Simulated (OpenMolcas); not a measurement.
## Multiconfigurational calculation for Mn⁴⁺

- system: Mn⁴⁺, among 3 point charges of −2 e at 1.69 Å, trigonal planar (D3h), whose field is part of the energies.
- method: state-averaged SS-CASPT2, IPEA shift 0.25, imaginary shift 0.1 hartree, closed shells 3s 3p correlated, active space 3 electrons in the shell 3d, basis ANO-RCC-VDZP, DKH2 scalar Hamiltonian, spin-orbit coupling by RASSI with atomic mean-field integrals (OpenMolcas)

The input:
```
&GATEWAY
Coord
1

Mn 0.0 0.0 0.0
Basis=ANO-RCC-VDZP
Group=NoSym
NoMove
AngMom=0.0 0.0 0.0
AMFI
XField
3 Angstrom 0
1.690000 0.000000 0.000000 -2.000000
-0.845000 1.463583 0.000000 -2.000000
-0.845000 -1.463583 0.000000 -2.000000
&SEWARD
&RASSCF
FileOrb=start.orb
Symmetry=1
Spin=4
nActEl=3 0 0
Inactive=9
Ras2=5
CIRoot=10 10 1
SDav=10
CIMx=300
Iter=120 100
PrWF=0.3
OrbListing=Nothing
MaxOrb=0
>>> COPY $Project.JobIph JOB001
&RASSCF
FileOrb=start.orb
Symmetry=1
Spin=2
nActEl=3 0 0
Inactive=9
Ras2=5
CIRoot=40 40 1
SDav=40
CIMx=300
Iter=120 100
PrWF=0.3
OrbListing=Nothing
MaxOrb=0
>>> COPY $Project.JobIph JOB002
&RASSI
NrOfJobIphs=2 10 40
1 2 3 4 5 6 7 8 9 10
1 2 3 4 5 6 7 8 9 10 11 12 13 14 15 16 17 18 19 20 21 22 23 24 25 26 27
28 29 30 31 32 33 34 35 36 37 38 39 40
IphNames
JOB001
JOB002
EJob
SpinOrbit
DIPRint=1.0
SOCoupling=1000.0
Subsets=2
Property=9
'ANGMOM' 1 'ANGMOM' 2 'ANGMOM' 3 'MLTPL  1' 1 'MLTPL  1' 2 'MLTPL  1' 3
'AMFI' 1 'AMFI' 2 'AMFI' 3
SOProperty=3
'ANGMOM' 1 'ANGMOM' 2 'ANGMOM' 3
>>> COPY JOB001 $Project.JobIph
&CASPT2
Multistate=10 1 2 3 4 5 6 7 8 9 10
NoMult
Frozen=5
IPEA=0.25
Imaginary=0.1
MaxIter=60
WThr=0.0 0.3 0.05
PrWF=0.5
NoMix
>>> COPY JOB002 $Project.JobIph
&CASPT2
Multistate=40 1 2 3 4 5 6 7 8 9 10 11 12 13 14 15 16 17 18 19 20 21 22
23 24 25 26 27 28 29 30 31 32 33 34 35 36 37 38 39 40
NoMult
Frozen=5
IPEA=0.25
Imaginary=0.1
MaxIter=60
WThr=0.0 0.3 0.05
PrWF=0.5
NoMix
```

The file start.orb holds starting orbitals from an earlier step. A driver script formed the levels outside the program, from RASSI's spin-orbit matrix and the CASPT2 energies (for multi-state variants, the effective Hamiltonian), averaged over the components of each term or state. The log and the time are those of the CASPT2 step.

Hardware: 1 thread of Arm Neoverse V1, 112 GiB of memory available, shared host.

Run as:
```bash
OMP_NUM_THREADS=1 MOLCAS_MEM=1689 MOLCAS_PROJECT=a pymolcas a.inp > a.log  # once for each step of the input, in one work folder
```

Output (extracts):
```
--- CASPT2 ---
Orbital specifications:
      -----------------------

      Symmetry species                           1
                                                 a
      Frozen orbitals                            5
      Inactive orbitals                          4
      Active orbitals                            5
      Secondary orbitals                        20
      Deleted orbitals                           0
      Number of basis functions                 34
Type of calculation                        SS-CASPT2
      Fock operator                              state-specific
      IPEA shift                                 0.25
      Real shift                                 0.00
      Imaginary shift                            0.10
      The input orbitals will be transformed to quasi-canonical
Reference energy:       -1161.0885756899
      E2 (Non-variational):      -0.2321783025
      Shift correction:          -0.0000583349
      E2 (Variational):          -0.2322366374
      Total energy:           -1161.3208123274
      Residual norm:              0.0000005674
      Reference weight:           0.96633
      Contributions to the CASPT2 correlation energy
      Active & Virtual Only:         -0.0123849867
      One Inactive Excited:          -0.1014723969
      Two Inactive Excited:          -0.1183209189
Reference energy:       -1161.0885385664
      E2 (Non-variational):      -0.2321326946
      Shift correction:          -0.0000580907
      E2 (Variational):          -0.2321907854
      Total energy:           -1161.3207293517
      Residual norm:              0.0000005603
      Reference weight:           0.96636
      Contributions to the CASPT2 correlation energy
      Active & Virtual Only:         -0.0123188570
      One Inactive Excited:          -0.1014932592
      Two Inactive Excited:          -0.1183205785
::    CASPT2 Root  1     Total energy:  -1161.32081233
::    CASPT2 Root  2     Total energy:  -1161.32072935
::    CASPT2 Root  3     Total energy:  -1161.31873341
::    CASPT2 Root  4     Total energy:  -1161.30768937
::    CASPT2 Root  5     Total energy:  -1161.30831512
::    CASPT2 Root  6     Total energy:  -1161.30611706
::    CASPT2 Root  7     Total energy:  -1161.30611702
::    CASPT2 Root  8     Total energy:  -1161.24269822
::    CASPT2 Root  9     Total energy:  -1161.20115349
::    CASPT2 Root 10     Total energy:  -1161.20115355
--- CASPT2 ---
Orbital specifications:
      -----------------------

      Symmetry species                           1
                                                 a
      Frozen orbitals                            5
      Inactive orbitals                          4
      Active orbitals                            5
      Secondary orbitals                        20
      Deleted orbitals                           0
      Number of basis functions                 34
Type of calculation                        SS-CASPT2
      Fock operator                              state-specific
      IPEA shift                                 0.25
      Real shift                                 0.00
      Imaginary shift                            0.10
      The input orbitals will be transformed to quasi-canonical
Reference energy:       -1160.9997715592
      E2 (Non-variational):      -0.2407638719
      Shift correction:          -0.0000700386
      E2 (Variational):          -0.2408339105
      Total energy:           -1161.2406054697
      Residual norm:              0.0000005137
      Reference weight:           0.96406
      Contributions to the CASPT2 correlation energy
      Active & Virtual Only:         -0.0150539223
      One Inactive Excited:          -0.1050539550
      Two Inactive Excited:          -0.1206559946
Reference energy:       -1160.9993484544
      E2 (Non-variational):      -0.2415519732
      Shift correction:          -0.0000675887
      E2 (Variational):          -0.2416195619
      Total energy:           -1161.2409680163
      Residual norm:              0.0000006937
      Reference weight:           0.96398
      Contributions to the CASPT2 correlation energy
      Active & Virtual Only:         -0.0157164876
      One Inactive Excited:          -0.1037792401
      Two Inactive Excited:          -0.1220562455
::    CASPT2 Root  1     Total energy:  -1161.24060547
::    CASPT2 Root  2     Total energy:  -1161.24096802
::    CASPT2 Root  3     Total energy:  -1161.24096828
::    CASPT2 Root  4     Total energy:  -1161.23038040
::    CASPT2 Root  5     Total energy:  -1161.23137202
::    CASPT2 Root  6     Total energy:  -1161.23137205
::    CASPT2 Root  7     Total energy:  -1161.22672845
::    CASPT2 Root  8     Total energy:  -1161.22672841
::    CASPT2 Root  9     Total energy:  -1161.22649570
::    CASPT2 Root 10     Total energy:  -1161.22644708
::    CASPT2 Root 11     Total energy:  -1161.22341793
::    CASPT2 Root 12     Total energy:  -1161.22317747
::    CASPT2 Root 13     Total energy:  -1161.21706826
::    CASPT2 Root 14     Total energy:  -1161.21711369
::    CASPT2 Root 15     Total energy:  -1161.21947922
::    CASPT2 Root 16     Total energy:  -1161.21947955
::    CASPT2 Root 17     Total energy:  -1161.20600951
::    CASPT2 Root 18     Total energy:  -1161.20593792
::    CASPT2 Root 19     Total energy:  -1161.19046652
::    CASPT2 Root 20     Total energy:  -1161.19045387
::    CASPT2 Root 21     Total energy:  -1161.19101812
::    CASPT2 Root 22     Total energy:  -1161.18216108
::    CASPT2 Root 23     Total energy:  -1161.18216087
::    CASPT2 Root 24     Total energy:  -1161.15911423
::    CASPT2 Root 25     Total energy:  -1161.15898424
::    CASPT2 Root 26     Total energy:  -1161.17575535
::    CASPT2 Root 27     Total energy:  -1161.14435706
::    CASPT2 Root 28     Total energy:  -1161.14435702
::    CASPT2 Root 29     Total energy:  -1161.11517299
::    CASPT2 Root 30     Total energy:  -1161.11504427
```

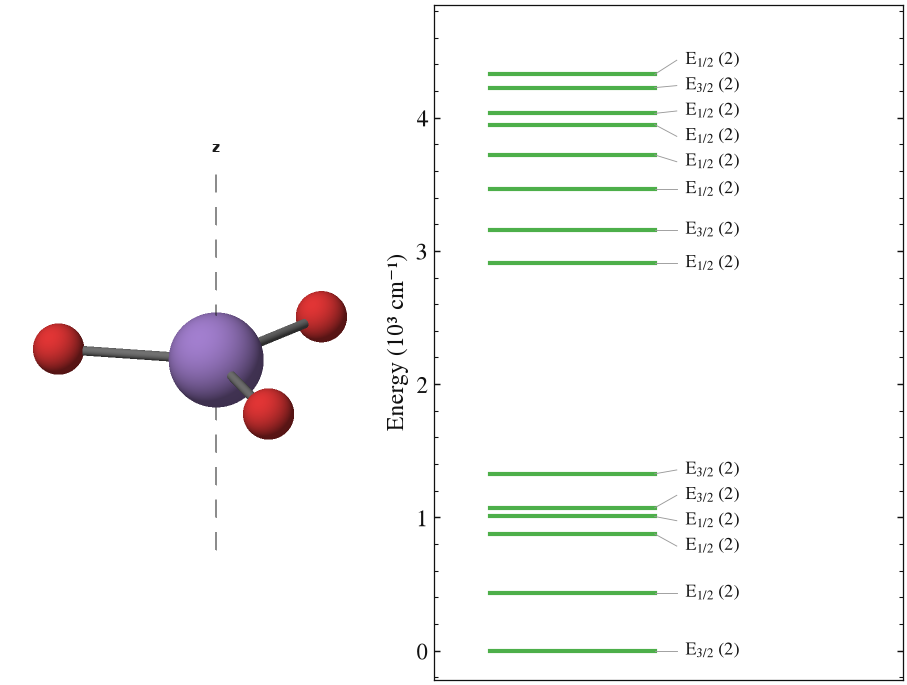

Fig. 1: Mn⁴⁺ (3d³) among 3 point charges of −2 e at 1.69 Å, arranged as: trigonal planar (D3h), with its levels. Labels give the representation in O, Td, D4 or D3 as the site allows (double group for half-integer spin) where it could be assigned and, in brackets, the degeneracy; spin-free states, where drawn, share the zero of the spin-orbit levels. The ground level is E₃/₂, a Kramers doublet, 100 % from states of spin multiplicity 4. Its principal g values are all close to zero. The next level lies at 434 cm⁻¹ (E₁/₂).

Summary:

- outcome: converged
- energy of the lowest spin-free term: −1161.32081 hartree
- energy of the lowest spin-orbit level: −1161.32396 hartree
- CASPT2 correlation energy: −0.2322 hartree
- largest spread among components of a term: 137.3 cm⁻¹
- lowest reference weight: 0.959
- wall time: 4.1 s

Notes:

The components of ⁴E, which symmetry makes degenerate, are split by 137 cm⁻¹ in CASPT2, and those of 1 more by over 50 cm⁻¹. This is an artefact; the levels of such states rest on averages and are uncertain by about as much. Limits: point charges lack covalency, field too small at true ligand charges.
